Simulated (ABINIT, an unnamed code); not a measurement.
# Excitons of GaN (F-43m) on ever denser meshes, part 3 of 3

How far does the k mesh set the exciton binding of GaN (F-43m)?

ABINIT 10.8.3.22 (patched build) and the unnamed code; LDA and many-body steps on it, plane waves. Known limits of the many-body steps: not at the basis limit; exchange with frozen shells missing; no spin-orbit coupling; coarse k mesh; bindings not settled in the k mesh.

So far. Step 13 (Empty states on the mesh, 8×8×8 mesh, 23 bands): On this mesh the gap is 1.921 eV.

## (14) Denser, shifted k mesh (8×8×8)

This step: Bethe-Salpeter equation on LDA with a scissors shift, plane waves, norm-conserving pseudopotentials.

run.abi

```
acell 3*1.0 Angstrom
rprim 
  0.000000000000 2.253500607500 2.253500607500
  2.253500607500 0.000000000000 2.253500607500
  2.253500607500 2.253500607500 0.000000000000
ntypat 2
znucl 31 7
natom 2
typat 1 2
xred 
  0.000000000000 0.000000000000 0.000000000000
  0.750000000000 0.750000000000 0.750000000000
pp_dirpath "pseudos"
pseudos "Ga.upf, N.upf"
ecut 36
ngkpt 8 8 8
nshiftk 1
shiftk 0.11 0.21 0.31
kptopt 3
chksymbreak 0
istwfk *1
occopt 1
irdwfk 1
optdriver 99
bs_calctype 1
mbpt_sciss 0.475 eV
bs_loband 7
nband 11
bs_exchange_term 1
bs_coulomb_term 21
bs_coupling 0
bs_algorithm 2
bs_freq_mesh 0 8 0.05 eV
zcut 0.15 eV
ecuteps 3
ecutwfn 18
inclvkb 2
mdf_epsinf 5.97
irdden 1
bs_haydock_niter 300
bs_haydock_tol -0.02 0
indata_prefix "in"
outdata_prefix "out"
tmpdata_prefix "tmp"
```

The run is started by

```console
$ abinit run.abi > log
```

Numbers of over 12 decimals in the logs are rounded to 6 here.

What it wrote:

```text
.Version 10.8.3.22 of ABINIT. v10.8.2 released Aug 2026.

 Symmetries : space group F-4 3 m (#216); Bravais cF (face-center cubic)
[... echo of the input left out ...]
== DATASET  1 ==================================================================
-   mpi_nproc: 1, omp_nthreads: -1 (-1 if OMP is not activated)

--- !DatasetInfo
iteration_state: {dtset: 1, }
dimensions: {natom: 2, nkpt: 512, mband: 11, nsppol: 1, nspinor: 1, nspden: 1, mpw: 575, }
cutoff_energies: {ecut:  18.0, pawecutdg:  -1.0, }
[...]
0.0500   5.2920   0.0030   4.9490   0.0020   5.7744   0.0037
   0.1000   5.2935   0.0061   4.9499   0.0040   5.7763   0.0075
[...]
0.4000   5.3240   0.0252   4.9701   0.0164   5.8140   0.0310
   0.4500   5.3329   0.0287   4.9758   0.0186   5.8249   0.0352

== END DATASET(S) ==============================================================
================================================================================

 -outvars: echo values of variables after computation  --------
           etotal      0.0000000000E+00
            nband          11
             nkpt         512
          spgroup         216
 [... the other variables as echoed above ...]

 Calculation completed.
```

This step gave:

```
direct gap of the transition levels : 2.396 eV
transitions in the window           : 3072
Coulomb term of one mesh cell       : 0.3018 eV
```

## (15) Two recursion steps

run.abi: that of step 14 with these lines changed.

```diff
@@ -15,6 +15,6 @@
 ecut 36
-ngkpt 8 8 8
+ngkpt 4 4 4
 nshiftk 1
-shiftk 0.11 0.21 0.31
-kptopt 3
+shiftk 0 0 0
+kptopt 1
 chksymbreak 0
@@ -29,14 +29,12 @@
 bs_exchange_term 1
-bs_coulomb_term 21
+bs_coulomb_term 11
 bs_coupling 0
 bs_algorithm 2
-bs_freq_mesh 0 8 0.05 eV
+bs_freq_mesh 0 5 0.05 eV
 zcut 0.15 eV
-ecuteps 3
+ecuteps 4
 ecutwfn 18
 inclvkb 2
-mdf_epsinf 5.97
-irdden 1
-bs_haydock_niter 300
-bs_haydock_tol -0.02 0
+irdscr 1
+bs_haydock_niter 2
 indata_prefix "in"
```

The run is started by

```console
$ abinit run.abi > log
```

What it wrote:

```text
.Version 10.8.3.22 of ABINIT. v10.8.2 released Aug 2026.

 Symmetries : space group F-4 3 m (#216); Bravais cF (face-center cubic)
[... echo of the input left out ...]
== DATASET  1 ==================================================================
-   mpi_nproc: 1, omp_nthreads: -1 (-1 if OMP is not activated)

--- !DatasetInfo
iteration_state: {dtset: 1, }
dimensions: {natom: 2, nkpt: 8, mband: 11, nsppol: 1, nspinor: 1, nspden: 1, mpw: 588, }
cutoff_energies: {ecut:  18.0, pawecutdg:  -1.0, }
electrons: {nelect:   1.80000000E+01, charge:   0.00000000E+00, occopt:   1.00000000E+00, tsmear:   1.00000000E-02, }

 Exciton: Calculation of dielectric properties by solving the Bethe-Salpeter equation
 in frequency domain and reciprocal space on a transitions basis set.
 Based on a program developed by L. Reining, V. Olevano, F. Sottile,
 S. Albrecht, and G. Onida. Incorporated in ABINIT by M. Giantomassi.

.Using double precision arithmetic ; gwpc =  8

[... cell and pseudopotentials left out ...]
--------------------------------------------------------------------------------

 ==== K-mesh for the wavefunctions ====
 Number of points in the irreducible wedge :     8
[... list of points left out ...]
 Together with 24 symmetry operations and time-reversal symmetry
 yields    64 points in the full Brillouin Zone.

 ==== Q-mesh for the screening function ====
 Number of points in the irreducible wedge :     8
[... list of points left out ...]
 Together with 24 symmetry operations and time-reversal symmetry
 yields    64 points in the full Brillouin Zone.

 vcoul_init : cutoff-mode = AUXILIARY_FUNCTION
 q-points for optical limit:   1
     1)      0.000010    0.000020    0.000030
 setmesh: FFT mesh size selected  =    18x   18x   18
[...]
q = (  0.782611  0.000000  0.000000) [r.l.u.]
 q = (  0.000000  0.782611  0.000000) [r.l.u.]
 q = (  0.000000  0.000000  0.782611) [r.l.u.]
 q = (  0.000000  0.677761  0.677761) [r.l.u.]
 q = (  0.677761  0.000000  0.677761) [r.l.u.]
 q = (  0.677761  0.677761  0.000000) [r.l.u.]
 Number of electrons calculated from density =   17.8421; Expected =   18.0000
 average of density, n =  0.115517
 r_s =    1.2738
 omega_plasma =   32.7853 [eV]

. Writing resonant excitonic Hamiltonian on file out_BSR; file size=   0.00 [Gb].
 Writing KS-RPA macroscopic dielectric function without local fields to file: out_RPA_NLF_MDF
 Writing GW-RPA macroscopic dielectric function without local fields to file: out_GW_NLF_MDF
 WARNING: Haydock algorithm did not converge within   2.00E-02 after 2 iterations.
 WARNING: Haydock algorithm did not converge within   2.00E-02 after 2 iterations.
 WARNING: Haydock algorithm did not converge within   2.00E-02 after 2 iterations.
 WARNING: Haydock algorithm did not converge within   2.00E-02 after 2 iterations.
 WARNING: Haydock algorithm did not converge within   2.00E-02 after 2 iterations.
 WARNING: Haydock algorithm did not converge within   2.00E-02 after 2 iterations.
 Writing EXC Macroscopic dielectric function to file: out_EXC_MDF

 Macroscopic dielectric function:
 omega [eV] <KS_RPA_nlf>  <GW_RPA_nlf>  <BSE>
   0.0000   9.1133   0.0000   8.0600   0.0000  16.8572   0.0000
   0.0500   9.1162   0.0184   8.0615   0.0096  16.9406   0.4281
   0.1000   9.1252   0.0371   8.0663   0.0193  17.1998   0.9066
[...]
0.4000   9.3134   0.1618   8.1638   0.0814  20.8505  12.0217
   0.4500   9.3696   0.1868   8.1924   0.0930  18.9267  17.1749

== END DATASET(S) ==============================================================
================================================================================

 -outvars: echo values of variables after computation  --------
           etotal      0.0000000000E+00
            nband          11
             nkpt           8
          spgroup         216
 [... the other variables as echoed above ...]

 Calculation completed.
```

The run ended normally, though the input holds a fault or crude settings.

The fault put into this input: two recursion steps.

## (16) The runs together

| run | mesh | transitions | broadening (eV) | direct gap (eV) | lowest state (eV) | binding (eV) | mesh cell's term (eV) | tallest peak (eV) | height |
| --- | --- | --- | --- | --- | --- | --- | --- | --- | --- |
| excitons | 4×4×4 | 384 | 0.15 | 2.245 | 1.883 | 0.362 | 0.385 | 4.55 | 25.1 |
| triplet (no exchange term) | 4×4×4 | 384 | 0.15 | 2.245 | 1.836 | 0.409 | 0.385 | - | - |
| beyond Tamm-Dancoff | 4×4×4 | 384 | 0.15 | 2.245 | 1.880 | 0.365 | 0.385 | 4.55 | 24.5 |
| RPA with local fields (no direct term) | 4×4×4 | 384 | 0.15 | 2.245 | - | - | - | 7.80 | 25.9 |
| model screening | 4×4×4 | 384 | 0.15 | 2.245 | - | - | 0.604 | 4.35 | 25.3 |
| denser, shifted k mesh (6×6×6) | 6×6×6 | 1296 | 0.15 | 2.501 | - | - | 0.402 | 6.25 | 9.47 |
| denser, shifted k mesh (8×8×8) | 8×8×8 | 3072 | 0.15 | 2.396 | - | - | 0.302 | 6.20 | 9.88 |

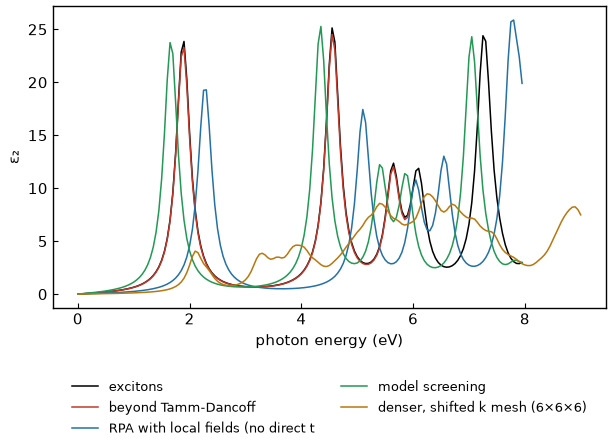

The spectra of the runs.

## (17) Outcome

* excitons: lowest state 1.883 eV (not settled in the k mesh)
* triplet (no exchange term): lowest state 1.836 eV (not settled in the k mesh)
* beyond Tamm-Dancoff: lowest state 1.880 eV (not settled in the k mesh)
* RPA with local fields (no direct term): tallest peak 7.8 eV
* model screening: tallest peak 4.3 eV
* denser, shifted k mesh (6×6×6): tallest peak 6.2 eV
* denser, shifted k mesh (8×8×8): tallest peak 6.2 eV

On the 4×4×4 mesh the lowest exciton lies at 1.883 eV, 0.362 eV below the direct gap; one cell of the mesh carries a screened Coulomb term of 0.38 eV, so this binding is not shown settled. Triplet (no exchange term), against «excitons (4×4×4)»: the lowest state moves by −0.047 eV (keys changed: bs_exchange_term and bs_freq_mesh). Triplets are dark. Beyond Tamm-Dancoff, against «excitons (4×4×4)»: the lowest state stays within 0.01 eV (keys changed: bs_coupling and bs_freq_mesh). RPA with local fields (no direct term), against «excitons (4×4×4)»: the tallest peak goes from 4.55 eV to 7.80 eV (keys changed: bs_coulomb_term, bs_algorithm, bs_haydock_niter and bs_haydock_tol). Model screening, against «excitons (4×4×4)»: the tallest peak goes from 4.55 eV to 4.35 eV (keys changed: bs_coulomb_term, bs_algorithm, irdscr, mdf_epsinf, irdden, bs_haydock_niter and bs_haydock_tol). Denser, shifted k mesh (6×6×6), against «model screening (4×4×4)»: the tallest peak goes from 4.35 eV to 6.25 eV (keys changed: ngkpt, shiftk, kptopt, bs_freq_mesh and ecuteps). Denser, shifted k mesh (8×8×8), against «denser, shifted k mesh (6×6×6)»: the tallest peak goes from 6.25 eV to 6.20 eV (keys changed: ngkpt and bs_freq_mesh). For «beyond Tamm-Dancoff» the program prints the energy to 0.01 eV alone, so further digits and smaller shifts mean nothing. A rigid shift treats all transitions alike. In the G0W0 table the openings from the upper filled bands to the empty bands at the same k run from +0.48 to +0.58 eV (median +0.58), where the shift is +0.47 eV, so peaks stand off by such differences. Lines within a few meV of each other can be one level split by numerical noise, or distinct levels. Screening is static and electronic alone, and only transitions inside the band window count. The 4×4×4 mesh is coarse for this cell, which bears on the long-range parts of exchange and screening. The norm-conserving file of at least one element keeps a d shell over frozen s and p shells of the same row. Exchange with those shells is missing from the self-energy, an error of 0.3 to 0.9 eV in cases checked, whose sign depends on which edge lies on those atoms. The many-body steps are scalar-relativistic: spin-orbit coupling is not in them.

[Paths, hosts, dates, memory and timing lines, banners, echoed tables and standing remarks are left out of the program output.]

[Logs are printed without paths, hosts, clocks, repeated set-up lines and the standing remarks that a program may print on its own settings, such as how far it seeks lower states.]

[Runs of the session that timed out or met a known fault of the program may be left out.]

[Hosts, paths, dates, database ids (printed as entryN), source tags and the programs' standing remarks are cut or masked in the printed files.]

[G0W0 gaps are taken among the corrected bands and points alone; a level outside them can change the order at an edge.]

[Where the unnamed code stands beside ABINIT at settings called matched, ABINIT's density can come from a denser mesh and the files from another edition; pairs whose starting gaps differed by over 0.03 eV were left out, so agreement reads better than it is.]
